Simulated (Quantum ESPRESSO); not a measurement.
**Projected density-of-states run of K3Rh (part 1 of 2)**

K3Rh (P6/mmm, 4 atoms in the cell), computed with Kohn-Sham DFT of a periodic cell, BLYP with D3, unnamed-code NC SR PBE, no spin polarisation (Quantum ESPRESSO 7.5).

The structure was made by swapping elements on the sites of another compound; it need not be a known phase.

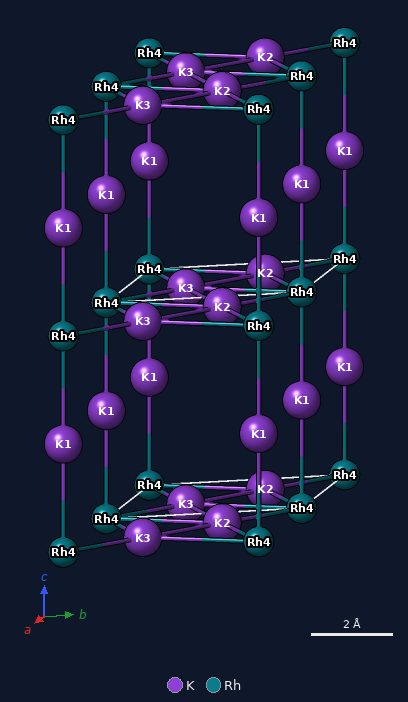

**Figure 1.** The structure as given in the input (ball-and-stick view of the cell of the calculation, repeated 2 × 1 × 2, seen slightly off an axis; atoms are numbered from 1 in the order of the input). An atom can appear more than once, as a periodic image. Near neighbours in the periodic cell (some may lie outside the picture): K has 2 Rh at 2.71 Å; K has 3 K at 2.93 Å and 3 Rh at 2.93 Å; Rh has 8 K at 2.71 to 2.93 Å.

### The input
```
&CONTROL
  calculation = 'scf'
  prefix = 'pwscf'
  outdir = './tmp'
  pseudo_dir = './pseudo'
  tprnfor = .true.
  tstress = .true.
  disk_io = 'low'
/
&SYSTEM
  ibrav = 0
  nat = 4
  ntyp = 2
  ecutwfc = 88
  nbnd = 31
  input_dft = 'blyp'
  occupations = 'smearing'
  smearing = 'fd'
  degauss = 0.00367493
  vdw_corr = 'grimme-d3'
  dftd3_version = 3
/
&ELECTRONS
  conv_thr = 8d-10
  electron_maxstep = 120
  mixing_beta = 0.5
  startingwfc = 'atomic'
  mixing_ndim = 16
/
ATOMIC_SPECIES
K     39.0983 K.upf
Rh   102.9055 Rh.upf
CELL_PARAMETERS angstrom
   5.0745080000    0.0000000000    0.0000000000
  -2.5372540000    4.3946528400    0.0000000000
   0.0000000000    0.0000000000    5.4188010200
ATOMIC_POSITIONS angstrom
K      0.0000000000    0.0000000000    2.7094005100
K     -0.0000000254    2.9297685746    0.0000000000
K      2.5372540254    1.4648842654    0.0000000000
Rh     0.0000000000    0.0000000000    0.0000000000
K_POINTS automatic
6 6 5 0 0 0
```

### File pp_density.in
```
&INPUTPP
  prefix = 'pwscf'
  outdir = './tmp'
  filplot = 'density.dat'
  plot_num = 0
/
&PLOT
  nfile = 1
  filepp(1) = 'density.dat'
  iflag = 3
  output_format = 6
  fileout = 'density.cube'
/
```

### File pp_potential.in
```
&INPUTPP
  prefix = 'pwscf'
  outdir = './tmp'
  filplot = 'potential.dat'
  plot_num = 11
/
&PLOT
  nfile = 1
  filepp(1) = 'potential.dat'
  iflag = 3
  output_format = 6
  fileout = 'potential.cube'
/
```

### File pp_elf.in
```
&INPUTPP
  prefix = 'pwscf'
  outdir = './tmp'
  filplot = 'elf.dat'
  plot_num = 8
/
&PLOT
  nfile = 1
  filepp(1) = 'elf.dat'
  iflag = 3
  output_format = 6
  fileout = 'elf.cube'
/
```

### File nscf.in
```
&CONTROL
  calculation = 'nscf'
  prefix = 'pwscf'
  outdir = './tmp'
  pseudo_dir = './pseudo'
  disk_io = 'low'
/
&SYSTEM
  ibrav = 0
  nat = 4
  ntyp = 2
  ecutwfc = 88
  nbnd = 31
  input_dft = 'blyp'
  occupations = 'tetrahedra_opt'
  vdw_corr = 'grimme-d3'
  dftd3_version = 3
/
&ELECTRONS
  conv_thr = 1d-08
  electron_maxstep = 120
  mixing_beta = 0.5
  startingwfc = 'atomic'
  mixing_ndim = 16
/
ATOMIC_SPECIES
K     39.0983 K.upf
Rh   102.9055 Rh.upf
CELL_PARAMETERS angstrom
   5.0745080000    0.0000000000    0.0000000000
  -2.5372540000    4.3946528400    0.0000000000
   0.0000000000    0.0000000000    5.4188010200
ATOMIC_POSITIONS angstrom
K      0.0000000000    0.0000000000    2.7094005100
K     -0.0000000254    2.9297685746    0.0000000000
K      2.5372540254    1.4648842654    0.0000000000
Rh     0.0000000000    0.0000000000    0.0000000000
K_POINTS automatic
9 9 8 0 0 0
```

### File projwfc.in
```
&PROJWFC
  prefix = 'pwscf'
  outdir = './tmp'
  filpdos = 'p'
  Emin = -7
  Emax = 18
  DeltaE = 0.05
/
```

Launched with:
```bash
OMP_NUM_THREADS=1 pw.x -in pw.in > pw.out
OMP_NUM_THREADS=1 pp.x -in pp_density.in > pp_density.out
OMP_NUM_THREADS=1 pp.x -in pp_potential.in > pp_potential.out
OMP_NUM_THREADS=1 pp.x -in pp_elf.in > pp_elf.out
OMP_NUM_THREADS=1 pw.x -in nscf.in > nscf.out
OMP_NUM_THREADS=1 projwfc.x -in projwfc.in > projwfc.out
```

### Output
```
This program is part of the open-source Quantum ESPRESSO suite
     for quantum simulation of materials; please cite
         "P. Giannozzi et al., J. Phys.:Condens. Matter 21 395502 (2009);
         "P. Giannozzi et al., J. Phys.:Condens. Matter 29 465901 (2017);
         "P. Giannozzi et al., J. Chem. Phys. 152 154105 (2020);
          URL
     in publications or presentations arising from this work. More details at

     IMPORTANT: XC functional enforced from input :
     Exchange-correlation= BLYP
                           (   1   3   1   3   0   0   0)
     Any further DFT definition will be discarded
     Please, verify this is what you really want

     Message from routine setup:
     using ibrav=0 with symmetry is DISCOURAGED, use correct ibrav instead

     G-vector sticks info
     --------------------
     sticks:   dense  smooth     PW     G-vecs:    dense   smooth      PW
     Sum        2233    2233    613                90949    90949   13209

     Using Slab Decomposition

     bravais-lattice index     =            0
     lattice parameter (alat)  =       9.5894  a.u.
     unit-cell volume          =     815.4894 (a.u.)^3
     number of atoms/cell      =            4
     number of atomic types    =            2
     number of electrons       =        44.00
     number of Kohn-Sham states=           31
     kinetic-energy cutoff     =      88.0000  Ry
     charge density cutoff     =     352.0000  Ry
     scf convergence threshold =      8.0E-10
     mixing beta               =       0.5000
     number of iterations used =           16  plain     mixing
     Exchange-correlation= BLYP
                           (   1   3   1   3   0   0   0)

     celldm(1)=   9.589430  celldm(2)=   0.000000  celldm(3)=   0.000000
     celldm(4)=   0.000000  celldm(5)=   0.000000  celldm(6)=   0.000000

     crystal axes: (cart. coord. in units of alat)
               a(1) = (   1.000000   0.000000   0.000000 )
               a(2) = (  -0.500000   0.866025   0.000000 )
               a(3) = (   0.000000   0.000000   1.067848 )

     reciprocal axes: (cart. coord. in units 2 pi/alat)
               b(1) = (  1.000000  0.577350 -0.000000 )
               b(2) = (  0.000000  1.154701  0.000000 )
               b(3) = (  0.000000 -0.000000  0.936463 )

     PseudoPot. # 1 for K  read from file:
     K.upf
     Pseudo is Norm-conserving + core correction, Zval =  9.0
    unnamed make-channels, of a published file: Generated using ONCVPSP code by D. R.
     Using radial grid of 2222 points,  6 beta functions with:
                l(1) =   0
                l(2) =   0
                l(3) =   1
                l(4) =   1
                l(5) =   2
                l(6) =   2

     PseudoPot. # 2 for Rh read from file:
     Rh.upf
     Pseudo is Norm-conserving + core correction, Zval = 17.0
    unnamed make-channels, of a published file: Generated using ONCVPSP code by D. R.
     Using radial grid of 1568 points,  6 beta functions with:
                l(1) =   0
                l(2) =   0
                l(3) =   1
                l(4) =   1
                l(5) =   2
                l(6) =   2

     atomic species   valence    mass     pseudopotential
     K                 9.00    39.09830     K ( 1.00)
     Rh               17.00   102.90550     Rh( 1.00)

     24 Sym. Ops., with inversion, found

   Cartesian axes

     site n.     atom                  positions (alat units)
         1        K      tau(   1) = (   0.0000000   0.0000000   0.5339238  )
         2        K      tau(   2) = (  -0.0000000   0.5773503   0.0000000  )
         3        K      tau(   3) = (   0.5000000   0.2886751   0.0000000  )
         4        Rh     tau(   4) = (   0.0000000   0.0000000   0.0000000  )

     --------------------------------------------
     DFT-D3 Dispersion Correction (3-body terms):
     --------------------------------------------
       Reference C6 values for interpolation:

         atom   Coordination number   C6
         K          0.000          9967.00
         K          0.977           676.04
         Rh         0.000          1427.89
         Rh         1.900           664.49
         Rh         2.970           489.32

       Values used:

         atom   Coordination number  R0_AB[au]  C6      C8
         K         15.225            4.007    676.04 129074.98
         K         13.694            4.007    676.04 129074.98
         K         13.694            4.007    676.04 129074.98
         Rh         8.105            3.210    489.32  46978.60

         Molecular C6 ( Ry / a.u.^6 ) =      9868.80

     number of k points=    21  Fermi-Dirac smearing, width (Ry)=  0.0037
                       cart. coord. in units 2pi/alat
        k(    1) = (   0.0000000   0.0000000   0.0000000), wk =   0.0111111
        k(    2) = (   0.0000000   0.0000000   0.1872926), wk =   0.0222222
        k(    3) = (   0.0000000   0.0000000   0.3745853), wk =   0.0222222
        k(    4) = (   0.0000000   0.1924501   0.0000000), wk =   0.0666667
        k(    5) = (   0.0000000   0.1924501   0.1872926), wk =   0.1333333
        k(    6) = (   0.0000000   0.1924501   0.3745853), wk =   0.1333333
        k(    7) = (   0.0000000   0.3849002   0.0000000), wk =   0.0666667
        k(    8) = (   0.0000000   0.3849002   0.1872926), wk =   0.1333333
        k(    9) = (   0.0000000   0.3849002   0.3745853), wk =   0.1333333
        k(   10) = (   0.0000000  -0.5773503   0.0000000), wk =   0.0333333
        k(   11) = (   0.0000000  -0.5773503   0.1872926), wk =   0.0666667
        k(   12) = (   0.0000000  -0.5773503   0.3745853), wk =   0.0666667
        k(   13) = (   0.1666667   0.2886751   0.0000000), wk =   0.0666667
        k(   14) = (   0.1666667   0.2886751   0.1872926), wk =   0.1333333
        k(   15) = (   0.1666667   0.2886751   0.3745853), wk =   0.1333333
        k(   16) = (   0.1666667   0.4811252   0.0000000), wk =   0.1333333
        k(   17) = (   0.1666667   0.4811252   0.1872926), wk =   0.2666667
        k(   18) = (   0.1666667   0.4811252   0.3745853), wk =   0.2666667
        k(   19) = (   0.3333333   0.5773503   0.0000000), wk =   0.0222222
        k(   20) = (   0.3333333   0.5773503   0.1872926), wk =   0.0444444
        k(   21) = (   0.3333333   0.5773503   0.3745853), wk =   0.0444444

     Dense  grid:    90949 G-vectors     FFT dimensions: (  60,  60,  64)

     Initial potential from superposition of free atoms

     starting charge      43.9417, renormalised to      44.0000
     Starting wfcs are   25 atomic +    6 random wfcs

     Self-consistent Calculation

     iteration #  1     ecut=    88.00 Ry     beta= 0.50
     Davidson diagonalization with overlap
     ethr =  1.00E-02,  avg # of iterations =  8.3

     total energy              =    -403.04533450 Ry
     estimated scf accuracy    <       0.93213912 Ry

     iteration #  2     ecut=    88.00 Ry     beta= 0.50
     Davidson diagonalization with overlap
     ethr =  2.12E-03,  avg # of iterations =  3.9

     total energy              =    -402.14553403 Ry
     estimated scf accuracy    <      10.84663291 Ry

     iteration #  3     ecut=    88.00 Ry     beta= 0.50
     Davidson diagonalization with overlap
     ethr =  2.12E-03,  avg # of iterations =  3.3

     total energy              =    -403.43106499 Ry
     estimated scf accuracy    <       0.27435875 Ry

     iteration #  4     ecut=    88.00 Ry     beta= 0.50
     Davidson diagonalization with overlap
     ethr =  6.24E-04,  avg # of iterations =  1.7

     total energy              =    -403.46004632 Ry
     estimated scf accuracy    <       0.00973758 Ry

     iteration #  5     ecut=    88.00 Ry     beta= 0.50
     Davidson diagonalization with overlap
     c_bands:  1 eigenvalues not converged
     c_bands:  1 eigenvalues not converged
     ethr =  2.21E-05,  avg # of iterations = 10.8

     total energy              =    -403.45728700 Ry
     estimated scf accuracy    <       0.01063154 Ry

     iteration #  6     ecut=    88.00 Ry     beta= 0.50
     Davidson diagonalization with overlap
     ethr =  2.21E-05,  avg # of iterations =  2.7

     total energy              =    -403.46124128 Ry
     estimated scf accuracy    <       0.01008670 Ry

     iteration #  7     ecut=    88.00 Ry     beta= 0.50
     Davidson diagonalization with overlap
     ethr =  2.21E-05,  avg # of iterations =  1.0

     total energy              =    -403.45961543 Ry
     estimated scf accuracy    <       0.00740520 Ry

     iteration #  8     ecut=    88.00 Ry     beta= 0.50
     Davidson diagonalization with overlap
     ethr =  1.68E-05,  avg # of iterations =  2.0

     total energy              =    -403.46042284 Ry
     estimated scf accuracy    <       0.00001444 Ry

     iteration #  9     ecut=    88.00 Ry     beta= 0.50
     Davidson diagonalization with overlap
     c_bands:  1 eigenvalues not converged
     c_bands:  1 eigenvalues not converged
     ethr =  3.28E-08,  avg # of iterations =  7.9

     total energy              =    -403.46042894 Ry
     estimated scf accuracy    <       0.00010505 Ry

     iteration # 10     ecut=    88.00 Ry     beta= 0.50
     Davidson diagonalization with overlap
     ethr =  3.28E-08,  avg # of iterations =  2.7

     total energy              =    -403.46043625 Ry
     estimated scf accuracy    <       0.00000388 Ry

     iteration # 11     ecut=    88.00 Ry     beta= 0.50
     Davidson diagonalization with overlap
     ethr =  8.81E-09,  avg # of iterations =  2.0

     total energy              =    -403.46043653 Ry
     estimated scf accuracy    <       0.00000080 Ry

     iteration # 12     ecut=    88.00 Ry     beta= 0.50
     Davidson diagonalization with overlap
     ethr =  1.81E-09,  avg # of iterations =  2.3

     total energy              =    -403.46043643 Ry
     estimated scf accuracy    <       0.00000079 Ry

     iteration # 13     ecut=    88.00 Ry     beta= 0.50
     Davidson diagonalization with overlap
     ethr =  1.80E-09,  avg # of iterations =  2.0

     total energy              =    -403.46043650 Ry
     estimated scf accuracy    <       0.00000002 Ry

     iteration # 14     ecut=    88.00 Ry     beta= 0.50
     Davidson diagonalization with overlap
     ethr =  5.27E-11,  avg # of iterations =  5.1

     total energy              =    -403.46043651 Ry
     estimated scf accuracy    <       0.00000001 Ry

     iteration # 15     ecut=    88.00 Ry     beta= 0.50
     Davidson diagonalization with overlap
     ethr =  3.00E-11,  avg # of iterations =  1.0

     total energy              =    -403.46043651 Ry
     estimated scf accuracy    <          3.2E-09 Ry

     iteration # 16     ecut=    88.00 Ry     beta= 0.50
     Davidson diagonalization with overlap
     ethr =  7.20E-12,  avg # of iterations =  2.0

     End of self-consistent calculation

          k = 0.0000 0.0000 0.0000 ( 11353 PWs)   bands (ev):

   -68.7455 -36.8183 -36.7034 -36.7034 -23.9318 -23.4949 -23.4918  -7.8991
    -7.8991  -7.5479  -7.0850  -7.0850  -7.0745  -6.9921  -6.7252  -6.7252
     4.9491   6.4564   6.4564   6.4766   7.1213   7.1213   8.4296  10.6689
    10.6689  10.7777  11.6807  11.6807  11.7993  11.7993  12.5302

          k = 0.0000 0.0000 0.1873 ( 11365 PWs)   bands (ev):

   -68.7455 -36.8185 -36.7034 -36.7034 -23.9312 -23.4948 -23.4891  -7.8988
    -7.8988  -7.5390  -7.0804  -7.0804  -7.0763  -7.0486  -6.7320  -6.7320
     5.2163   6.5399   6.5399   6.6281   7.1300   7.1300   8.2456  10.4976
    10.4976  10.7833  10.8814  10.8814  12.8176  12.8176  12.8501

          k = 0.0000 0.0000 0.3746 ( 11430 PWs)   bands (ev):

   -68.7455 -36.8189 -36.7034 -36.7034 -23.9303 -23.4948 -23.4848  -7.8982
    -7.8982  -7.5177  -7.1457  -7.0792  -7.0726  -7.0726  -6.7436  -6.7436
     5.7650   6.6876   6.6876   6.9261   7.1446   7.1446   7.7010  10.2183
    10.2183  10.4174  10.4174  11.3528  12.8090  13.6084  13.6096

          k = 0.0000 0.1925 0.0000 ( 11361 PWs)   bands (ev):

   -68.7455 -36.8183 -36.7035 -36.7034 -23.9059 -23.5218 -23.4918  -7.9275
    -7.8444  -7.5164  -7.1003  -7.0796  -7.0765  -7.0003  -6.8029  -6.6960
     5.2391   6.4170   6.4380   6.5284   6.9745   7.0478   8.5151  10.2664
    10.6896  10.7808  10.8835  11.7973  11.8507  11.8869  13.4593

          k = 0.0000 0.1925 0.1873 ( 11378 PWs)   bands (ev):

   -68.7455 -36.8185 -36.7035 -36.7034 -23.9054 -23.5218 -23.4890  -7.9262
    -7.8435  -7.5135  -7.1046  -7.0753  -7.0748  -7.0583  -6.7989  -6.7006
     5.5092   6.4992   6.5147   6.6860   6.9855   7.0552   8.3886   9.9071
    10.6069  10.6285  10.9438  11.0476  12.2048  12.7109  13.5517

          k = 0.0000 0.1925 0.3746 ( 11382 PWs)   bands (ev):

   -68.7455 -36.8189 -36.7035 -36.7034 -23.9046 -23.5217 -23.4846  -7.9240
    -7.8420  -7.5037  -7.1582  -7.1087  -7.0734  -7.0620  -6.7980  -6.7080
     6.0569   6.6382   6.6441   6.9971   7.0672   7.0683   7.8124   9.7791
    10.3151  10.3386  10.6015  11.4359  12.5455  13.0690  13.2803

          k = 0.0000 0.3849 0.0000 ( 11367 PWs)   bands (ev):
```

Timing: the Quantum ESPRESSO run behind this (4 atoms in its input) took 3.2 min on one thread of AMD EPYC 9R45 (Zen 5). The host was shared with other jobs.
